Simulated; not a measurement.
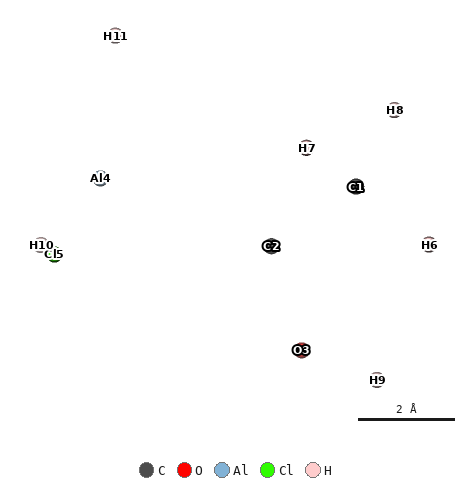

**Figure 1.** The input geometry (stick view, seen at a tilt; atoms are numbered from 1 in the order of the input). Sticks are drawn by distance; a stretched bond gets none, so the picture shows separate pieces.

# Single-point calculation of C2H6AlClO

- system: C2H6AlClO
- method: RKS PBE-QIDH/def2-TZVPP

Some settings of this run were made unusual or wrong on purpose. The geometry comes from this level: PBE0-D4/def2-TZVP.

Input:
```yaml
crystal:
  periodic: [false, false, false]
  atoms:
    - {symbol: C, position_ang: [-1.278750, 2.020120, -1.015373]}
    - {symbol: C, position_ang: [0.154043, -0.357341, -0.858788]}
    - {symbol: O, position_ang: [1.402479, -1.024231, -2.832163]}
    - {symbol: Al, position_ang: [0.575347, -2.321928, 2.513012]}
    - {symbol: Cl, position_ang: [3.393595, 0.559329, 3.436571]}
    - {symbol: H, position_ang: [-0.846549, 3.175351, -2.680808]}
    - {symbol: H, position_ang: [-0.990087, 3.105147, 0.715461]}
    - {symbol: H, position_ang: [-3.286434, 1.500191, -1.031967]}
    - {symbol: H, position_ang: [1.331622, 0.226861, -4.186058]}
    - {symbol: H, position_ang: [1.697466, -5.056631, 1.997296]}
    - {symbol: H, position_ang: [-2.029141, -1.934584, 3.981556]}
basis:
  gaussian: {orbitals: def2-TZVPP}
hamiltonian: {xc: {name: PBE-QIDH}}
```

Run on 4 threads of Arm Neoverse V1, 23 GiB of memory available, shared host.

Launch command:
```bash
dft run in.yaml --threads 4 --pin off --events-out ev --progress --plain --max-ram 10444MiB
```

Log:
```
Functional definition: PBE-QIDH
  name "PBE-QIDH"
  cite "Brémond, Sancho-García, Pérez-Jiménez & Adamo, J. Chem. Phys. 141, 031101 (2014) doi:10.1063/1.4890314"
  cite "Perdew, Burke & Ernzerhof, Phys. Rev. Lett. 77, 3865 (1996) doi:10.1103/PhysRevLett.77.3865"
  parameter a = 3^(-1/3)
  parameter c = 1/3
  exchange = (1 - a)*pbe_x + a*exact_x
  correlation = (1 - c)*pbe_c + c*(mp2_os + mp2_ss)
1500 factors; integrals over basis functions are off by at most 1.1e-3 eV
mean field evaluation 1: about -23253.2453 eV, gradient 7.2e1 eV
mean field evaluation 2: about -23253.3106 eV, gradient 7.2e1 eV
mean field evaluation 4: about -23264.2307 eV, gradient 5.7e1 eV
mean field evaluation 8: about -23272.2010 eV, gradient 1.1e1 eV
mean field evaluation 16: about -23272.6526 eV, gradient 1.2e-1 eV
mean field evaluation 32: about -23272.6537 eV, gradient 3.8e-3 eV
mean field evaluation 64: about -23272.2860 eV, gradient 4.6e0 eV
mean field evaluation 96: about -23216.3902 eV, gradient 9.6e1 eV
mean field evaluation 128: about -23257.4323 eV, gradient 1.4e1 eV
mean field -23272.65367807 eV, -855.2542478978 hartree, gradient 7.7e-6 eV, S^2 0.000000; 6 other end points of the search recorded, 0 dependent functions left out; unrestricted orbitals would lower it
13 core orbitals not correlated: weight in the atoms' cores, before any rotation towards them, 1.000 or more for the frozen orbitals, at most 0.000 for the correlated occupied ones
reference -23272.65370013 eV, -855.2542487085 hartree; 15, 15 occupied and 233, 233 virtual orbitals, 1500 factors
second order -36.84554757 eV of doubles, -0.00000000 eV of singles
Total energy: -23284.93554932 eV, -855.7055983413 hartree
```

Outcome:

- outcome: converged
- total energy: −23284.9355 eV
- mean-field energy: −23272.6537 eV
- SCF solution under orbital rotations: stable within restricted orbitals
- wall time: 16 s (CPU time 58 s)
- peak memory: 0.58 GiB

Diagnosis:

A setting was made wrong on purpose: the coordinates are scaled as if typed in the wrong unit. The run converged all the same; its numbers are those of the faulty input and shouldn't be used.
